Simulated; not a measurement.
# PbSe (Clausthalite, Fm-3m): lattice thermal conductivity, part 2 of 2

How well does the lattice of PbSe (Clausthalite) conduct heat?

Experimental results on record:
- thermal conductivity 2 W/m/K near room temperature (given in “Combining the AFLOW GIBBS and Elastic Libraries to efficiently and robustly screen thermo-mechanical properties of solids”, 2017, arXiv:1611.05714)
- thermal conductivity 2 W/m/K near room temperature (given in “Predicting the lattice thermal conductivity of solids by solving the Boltzmann transport equation: AFLOW - AAPL an automated, accurate and efficient framework”, 2017, arXiv:1611.05481)

DFT LDA, scalar-relativistic, plane waves, PAW (the session's first sound run).

So far. Step 2 (A first coarse run): The start is under -2.2 GPa at this level and looks like an insulator or semiconductor on this mesh. Step 4 (Relaxing to small residual forces and stress): The residual pressure is -1.6e-4 GPa, small enough for phonons. The relaxed cell has a = 6.042 Å (conventional setting).

### Step 5. Relaxing at another setting

The functional, the potentials or the cutoff change, so the crystal is relaxed again at the new setting.

This step: DFT LDA, spin-orbit coupling, plane waves, PAW.

Contents of input.yaml:

```yaml
crystal:
  lattice:
    - [0.0, 3.020967111, 3.020967111]
    - [3.020967111, 0.0, 3.020967111]
    - [3.020967111, 3.020967111, 0.0]
  atoms:
    - { symbol: Pb, position: [0.0, 0.0, 0.0] }
    - { symbol: Se, position: [0.5, 0.5, 0.5] }
kpoints:
  mp_grid: { grid: [10, 10, 10] }
hamiltonian:
  xc: lda
  pseudopotentials: { kind: paw_fr }
scf:
  occupations: { method: gaussian, width: 0.01 }
output:
  forces: true
  stress: true
  eigenvalues: true
magnetization:
  noncollinear: true
  spin_orbit: true
relax:
  adjacent_minimum: "off"
  f_tol: 0.001
  max_steps: 60
  cell: { stress_tol: 0.01 }
```

The run is started by

```sh
$ dft run input.yaml --threads 4 --pin off --max-ram 16384MiB --backend cpu --events-out ev --progress --plain --runs-dir out
```

Numbers of over 12 decimals in the logs are rounded to 6 here.

The program printed:

```text
[...]
non-collinear run that drives no moment, with spin-orbit: no starting moment large enough to seed its density (crystal.atoms[].spin), no starting occupations that ask for one, no magnetisation constraint and no magnetic field, so the semilocal B_xc is pinned to zero
Crystal: 2 atoms, lattice volume = 55.140 Å³
Basis set: ecut = 420 eV, 1067 PW (Γ)
Bands: 38, of which v1, the nominal top of the filled ones, is band 30 counted from 1 (29 counted from 0)
Symmetry: 48 space group operations + 48 with time reversal
[...]
k-points: 47 of 1000
Projection manifold: j_resolved (fully-relativistic pseudo-atomic orbitals)
[...]
SCF iter   1: F=—  HF=-17023.586082 eV  |F-HF|=—  |Δ(HF+E_count)|=         —  Δρ=1.81e-2  dr2=2.46e-1  dr2_m=0.00e0 (ungated)  ethr=3.10e-3  |M|=0.00e0 ∫|m|=0.00e0 μB  |m|>n=0.0e0 m-floor=0.0e0 τ_xc=0.0e0  β_m=0.30  ⟨swp⟩=9.9  Hψ=4680  notcnv=0
[...]
SCF iter   7: F=-17023.516895 eV  HF=-17023.516895 eV  |F-HF|=8.73e-10  |Δ(HF+E_count)|=   2.93e-8  Δρ=1.74e-6  dr2=1.59e-9  dr2_m=0.00e0 (ungated)  ethr=3.33e-10  |M|=0.00e0 ∫|m|=0.00e0 μB  |m|>n=0.0e0 m-floor=0.0e0 τ_xc=0.0e0  ⟨swp⟩=4.3  Hψ=2917  notcnv=0
SCF 1 converged in 7 iterations: F = -17023.516895 eV  dr2 = 1.59e-9
[...]
relax step   1: F+E_penalty+E_count = -17023.51689510 eV  Δ(F+E_penalty+E_count) = +0.000e0 eV  max|allowed force component| = 1.023e-30 eV/Å  Δτ_max = 0.0000 Å  P = -0.487 GPa  Ω = 55.140 Å³  (7 SCF iters, dr2 threshold 1.00e-7 eV, accepted)
Crystal: 2 atoms, lattice volume = 54.393 Å³
Projection manifold: j_resolved (fully-relativistic pseudo-atomic orbitals)
[...]
SCF iter   4: F=-17023.517482 eV  HF=-17023.517482 eV  |F-HF|=1.66e-9  |Δ(HF+E_count)|=   5.06e-7  Δρ=1.26e-5  dr2=3.84e-8  dr2_m=0.00e0 (ungated)  ethr=6.67e-10  |M|=0.00e0 ∫|m|=0.00e0 μB  |m|>n=0.0e0 m-floor=0.0e0 τ_xc=0.0e0  ⟨swp⟩=4.2  Hψ=4169  notcnv=0
SCF 2 converged in 4 iterations: F = -17023.517482 eV  dr2 = 3.84e-8
relax step   2: F+E_penalty+E_count = -17023.51748203 eV  Δ(F+E_penalty+E_count) = -5.869e-4 eV  max|allowed force component| = 1.381e-30 eV/Å  Δτ_max = 0.0000 Å  P = +0.294 GPa  Ω = 54.393 Å³  energy of the carried Pulay correction = +1.142e-4 eV  (4 SCF iters, dr2 threshold 2.00e-7 eV, accepted)
Crystal: 2 atoms, lattice volume = 54.672 Å³
Projection manifold: j_resolved (fully-relativistic pseudo-atomic orbitals)
[...]
SCF iter   4: F=-17023.517690 eV  HF=-17023.517690 eV  |F-HF|=4.11e-10  |Δ(HF+E_count)|=   6.76e-8  Δρ=4.83e-6  dr2=5.59e-9  dr2_m=0.00e0 (ungated)  ethr=6.67e-10  |M|=0.00e0 ∫|m|=0.00e0 μB  |m|>n=0.0e0 m-floor=0.0e0 τ_xc=0.0e0  ⟨swp⟩=5.2  Hψ=3340  notcnv=0
SCF 3 converged in 4 iterations: F = -17023.517690 eV  dr2 = 5.59e-9
relax step   3: F+E_penalty+E_count = -17023.51768971 eV  Δ(F+E_penalty+E_count) = -2.077e-4 eV  max|allowed force component| = 7.889e-30 eV/Å  Δτ_max = 0.0000 Å  P = -0.005 GPa  Ω = 54.672 Å³  energy of the carried Pulay correction = +7.123e-5 eV  (4 SCF iters, dr2 threshold 2.00e-7 eV, accepted)
Projection manifold: j_resolved (fully-relativistic pseudo-atomic orbitals)
[...]
SCF iter   6: F=-17023.517614 eV  HF=-17023.517614 eV  |F-HF|=0.00e0  |Δ(HF+E_count)|=  7.28e-12  Δρ=2.37e-8  dr2=1.63e-13  dr2_m=0.00e0 (ungated)  ethr=1.00e-12  |M|=0.00e0 ∫|m|=0.00e0 μB  |m|>n=0.0e0 m-floor=0.0e0 τ_xc=0.0e0  ⟨swp⟩=4.9  Hψ=3312  notcnv=0
SCF 4 converged in 6 iterations: F = -17023.517614 eV  dr2 = 1.63e-13
relax step   4: F+E_penalty+E_count = -17023.51761402 eV  Δ(F+E_penalty+E_count) = +7.570e-5 eV  max|allowed force component| = 1.966e-30 eV/Å  Δτ_max = 0.0000 Å  P = -0.005 GPa  Ω = 54.672 Å³  stress off target by 4.93e-3 GPa  SCF on the basis re-selected at this cell (its energy is not comparable with the rows above)  (6 SCF iters)
[...]
SCF converged after 6 iterations
Magnetization: |M| = 0.0000 μB,  M = (+0.0000, +0.0000, +0.0000) μB
Absolute magnetization: 0.0000 μB (∫|m|)
  site 0: m = (+0.0000, +0.0000, +0.0000) μB, |m| = 0.0000 μB  (R = 1.24 Å)
  site 1: m = (+0.0000, +0.0000, +0.0000) μB, |m| = 0.0000 μB  (R = 1.24 Å)
Free energy (F): -17023.517614 eV
[...]
Internal energy: -17023.517614 eV  (E = F + TS)
E sigma→0 (E₀):  -17023.517614 eV
Fermi energy:    9.262600 eV
[...]
--- Stress (GPa, compression-positive) ---
       -0.004929      -0.000000      -0.000000
       -0.000000      -0.004929       0.000000
       -0.000000       0.000000      -0.004929
  P = ⅓ Tr σ = -0.0049 GPa (-0.049 kbar)
--- Band table (eV; the first three rows and the last of 47) ---
  k-point 0: bands = [... 26 lower, 7.5374, 7.5374, 7.5374, 7.5374, 12.4688, 12.4688, 14.8905, 14.8905, ... 4 higher]
  k-point 1: bands = [... 26 lower, 7.5605, 7.5605, 7.6981, 7.6981, 12.0762, 12.0762, 14.0113, 14.0113, ... 4 higher]
  k-point 2: bands = [... 26 lower, 7.6302, 7.6302, 8.0978, 8.0978, 11.2369, 11.2369, 12.7515, 12.7515, ... 4 higher]
  k-point 46: bands = [... 26 lower, 5.0897, 5.0897, 8.1380, 8.1380, 11.4643, 11.4643, 13.9558, 13.9558, ... 4 higher]
--- Relaxed structure (3 steps of the walk, 3 accepted, 1 SCFs on fresh bases) ---
[...]
cell:  # Å, volume = 54.6721 Å³
    - [0, 3.012396, 3.012396]
    - [3.012396, 0, 3.012396]
    - [3.012396, 3.012396, 0]
  atoms:
    - { symbol: Pb, position: [0, 0, 0] }
    - { symbol: Se, position: [0.5, 0.5, 0.5] }
```

Run time: 18 s. Hardware: 4 threads of Arm Neoverse V1, shared host; peak memory 0.64 GiB.

Relaxation path:

| step | energy less that of the first step (eV) | largest force component (eV/Å) | pressure (GPa) | volume (Å³) |
| --- | --- | --- | --- | --- |
| 1 | 0.0000 | 0.0000 | -0.49 | 55.14 |
| 2 | -0.0006 | 0.0000 | 0.29 | 54.39 |
| 3 | -0.0008 | 0.0000 | 0.00 | 54.67 |
| 4* | -0.0007 | 0.0000 | 0.00 | 54.67 |

Relaxation steps marked * repeat the geometry before them on a plane-wave basis chosen anew for their cell, so energy and pressure can jump there.

Forces are held to the 48 operations that the run works with; a distortion that breaks them can't arise in this run.

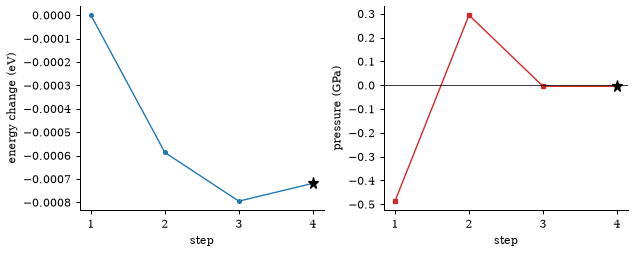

Energy and pressure along the relaxation. Stars mark steps on a basis chosen anew.

| conventional cell, symmetrised | before | after | change |
| --- | --- | --- | --- |
| a (Å) | 6.042 | 6.025 | -0.3 % |
| b (Å) | 6.042 | 6.025 | -0.3 % |
| c (Å) | 6.042 | 6.025 | -0.3 % |
| volume (Å³/atom) | 27.57 | 27.34 | -0.8 % |

The relaxed structure:

```xyz
2
Lattice="0.0000 3.0124 3.0124 3.0124 0.0000 3.0124 3.0124 3.0124 0.0000" Properties=species:S:1:pos:R:3 pbc="T T T"
Pb    0.0000    0.0000    0.0000
Se    3.0124    3.0124    3.0124
```

Numbers from this step:

- pressure: -0.004929 GPa
- gap on the k-mesh: 0.4670 eV
- volume per atom: 27.34 Å³

The residual pressure is -0.0049 GPa, small enough for phonons.

### Step 6. A first try at the third-order batch

This batch did not finish: the script that drives the runs cut it off, as soon as it could not fit the time left for it.

Contents of input.yaml:

```yaml
crystal:
  lattice:
    - [0.0, 3.0123957263, 3.0123957263]
    - [3.0123957263, 0.0, 3.0123957263]
    - [3.0123957263, 3.0123957263, 0.0]
  atoms:
    - { symbol: Pb, position: [0.0, 0.0, 0.0] }
    - { symbol: Se, position: [0.5, 0.5, 0.5] }
kpoints:
  mp_grid: { grid: [8, 8, 8] }
hamiltonian:
  xc: lda
  pseudopotentials: { kind: paw_fr }
scf:
  occupations: { method: fixed }
output:
  eigenvalues: true
magnetization:
  noncollinear: true
  spin_orbit: true
phonons:
  method: fd
  dielectric: true
  qmesh: [4, 4, 4]
  temperatures: { t_max: 1000, t_step: 50 }
  qpath:
    path:
      - [[0.0, 0.0, 0.0], [0.5, 0.0, 0.5], [0.625, 0.25, 0.625]]
      - [[0.375, 0.375, 0.75], [0.0, 0.0, 0.0], [0.5, 0.5, 0.5], [0.5, 0.25, 0.75], [0.5, 0.0, 0.5]]
    npoints: 10
  third_order: { supercell: [2, 2, 2], pair_cutoff: 3.162 }
  lattice_thermal_conductivity:
    qmesh: [17, 17, 17]
    temperatures: [100.0, 150.0, 200.0, 300.0, 400.0, 500.0, 600.0, 800.0]
    isotope_mass_variance:
      - { species: Pb, variance: 1.944e-05 }
      - { species: Se, variance: 0.0004628 }
```

The program printed:

```text
Warning: phonons.dielectric: true without phonons.rigid_motions: the static dielectric tensor ε⁰ will be withheld (ε∞, Z* and the rows of modes are given); for a crystal or a slab, whose only rigid motions are the translations, set phonons.rigid_motions: translations
Engine: dft, aarch64-unknown-linux-gnu
Pseudopotentials: kind: paw_fr
Pseudopotential: Pb, paw_fr, valence charge 14, recommended cutoff 420 eV (normal), Pb.paw#standard-fr
Pseudopotential: Se, paw_fr, valence charge 16, recommended cutoff 420 eV (normal), Se.paw#standard-fr
Functional definition: SPW92
  exchange = slater_x
  correlation = pw_c
non-collinear run that drives no moment, with spin-orbit: no starting moment large enough to seed its density (crystal.atoms[].spin), no starting occupations that ask for one, no magnetisation constraint and no magnetic field, so the semilocal B_xc is pinned to zero
Crystal: 8 atoms, lattice volume = 218.689 Å³
Basis set: ecut = 420 eV, 4287 PW (Γ), FFT grids on a1, a2, −a1+2a2+a3
Bands: 144, of which v1, the nominal top of the filled ones, is band 120 counted from 1 (119 counted from 0)
Symmetry: 16 space group operations + 16 with time reversal
k-points: 42 of 128
Projection manifold: j_resolved (fully-relativistic pseudo-atomic orbitals)
Non-local potential: Pb, projectors of the file, l = 0: 2, l = 1: 4, l = 2: 4, l = 3: 4
Non-local potential: Se, projectors of the file, l = 0: 2, l = 1: 4, l = 2: 6, l = 3: 2
PAW form: soft (Blöchl's): semilocal exchange-correlation on the pseudo side does not see the compensation charge
PAW frozen core: Pb, regenerated for the run's functional, and the local potential with it (the file was generated under x = pbe(κ = 0.804, μ = 0.219515), c = pbe(β = 0.066725))
PAW frozen core: Se, regenerated for the run's functional, and the local potential with it (the file was generated under x = pbe(κ = 0.804, μ = 0.219515), c = pbe(β = 0.066725))
PAW one-centre angular grid: Pb, 590 points (default); XC on 64 Gauss nodes
PAW one-centre angular grid: Se, 590 points (default); XC on 64 Gauss nodes
Initial density: handed on by an earlier stage of this run
Initial wavefunctions: those handed on with the density
Functional: x = slater, c = lda
SCF iter   1: F=—  HF=-68094.081105 eV  |F-HF|=—  |Δ(HF+E_count)|=         —  Δρ=3.77e-8  dr2=2.51e-12  dr2_m=0.00e0 (ungated)  ethr=1.00e-12  |M|=0.00e0 ∫|m|=0.00e0 μB  |m|>n=0.0e0 m-floor=0.0e0 τ_xc=0.0e0  β_m=0.30  ⟨swp⟩=3.0  Hψ=7596  notcnv=0
preconditioner: auto → Resta (q_TF=auto, 2.469 Å⁻¹)  ε∞=3.4  [insulator: Δε(μ)=0.471 eV  Ē_g=14.387 eV  n_scr=54 (ndim 8)  ℏωp=22.5 eV  f_vac=0.015  ε∞_Penn≈3.4]
spin=Noncollinear: Resta preconditioning applied to the charge; magnetization (m_x, m_y, m_z) channels mix plain (no charge-response kernel on spin).
[...]
spin=Noncollinear: Resta preconditioning applied to the charge; magnetization (m_x, m_y, m_z) channels mix plain (no charge-response kernel on spin).
[...]
SCF 8 converged in 6 iterations: F = -68094.081095 eV  dr2 = 2.87e-11
[...]
spin=Noncollinear: Resta preconditioning applied to the charge; magnetization (m_x, m_y, m_z) channels mix plain (no charge-response kernel on spin).
[...]
Symmetry: 32 space group operations + 32 with time reversal
k-points: 38 of 128
[...]
spin=Noncollinear: Resta preconditioning applied to the charge; magnetization (m_x, m_y, m_z) channels mix plain (no charge-response kernel on spin).
[...]
Symmetry: 64 space group operations + 64 with time reversal
k-points: 24 of 128
[...]
Symmetry: 8 space group operations + 8 with time reversal
k-points: 24 of 128 (time reversal used)
[...]
Symmetry: 4 space group operations + 4 with time reversal
k-points: 34 of 128 (time reversal used)
[...]
k-points: 21 of 128
[...]
k-points: 21 of 128 (time reversal used)
[...]
k-points: 32 of 128 (time reversal used)
[...]
k-points: 20 of 128
[...]
Symmetry: 6 space group operations + 6 with time reversal
k-points: 20 of 128 (time reversal used)
[...]
Bands: 288, of which v1, the nominal top of the filled ones, is band 240 counted from 1 (239 counted from 0)
Symmetry: 96 space group operations + 96 with time reversal
k-points: 13 of 64
[...]
spin=Noncollinear: Resta preconditioning applied to the charge; magnetization (m_x, m_y, m_z) channels mix plain (no charge-response kernel on spin).
[...]
SCF 28 converged in 9 iterations: F = -136188.162211 eV  dr2 = 9.82e-11
[...]
k-points: 13 of 64 (time reversal used)
Projection manifold: j_resolved (fully-relativistic pseudo-atomic orbitals)
[...]
spin=Noncollinear: Resta preconditioning applied to the charge; magnetization (m_x, m_y, m_z) channels mix plain (no charge-response kernel on spin).
[...]
SCF 29 converged in 7 iterations: F = -136188.160969 eV  dr2 = 2.63e-10
k-points: 24 of 64 (time reversal used)
Projection manifold: j_resolved (fully-relativistic pseudo-atomic orbitals)
[...]
spin=Noncollinear: Resta preconditioning applied to the charge; magnetization (m_x, m_y, m_z) channels mix plain (no charge-response kernel on spin).
[...]
SCF 30 converged in 7 iterations: F = -136188.158283 eV  dr2 = 5.90e-10
[...]
Projection manifold: j_resolved (fully-relativistic pseudo-atomic orbitals)
[...]
spin=Noncollinear: Resta preconditioning applied to the charge; magnetization (m_x, m_y, m_z) channels mix plain (no charge-response kernel on spin).
[...]
SCF 31 converged in 7 iterations: F = -136188.161162 eV  dr2 = 1.57e-10
k-points: 36 of 64 (time reversal used)
Projection manifold: j_resolved (fully-relativistic pseudo-atomic orbitals)
```

Elapsed: 82 min, on 4 threads.

The run was cut off at its time limit.

### Step 7. What came out

| Quantity | Value |
| --- | --- |
| conductivity | not obtained on sound settings |

No conductivity was obtained: the third-order run did not finish in the time allowed.

[Logs are printed without paths, hosts, clocks, repeated set-up lines and the standing remarks that a program may print on its own settings, such as how far it seeks lower states.]

[Hosts, paths, dates, database ids (printed as entryN), source tags and the programs' standing remarks are cut or masked in the printed files.]

[A step with changed settings may run another functional than the one named; its input shows which.]
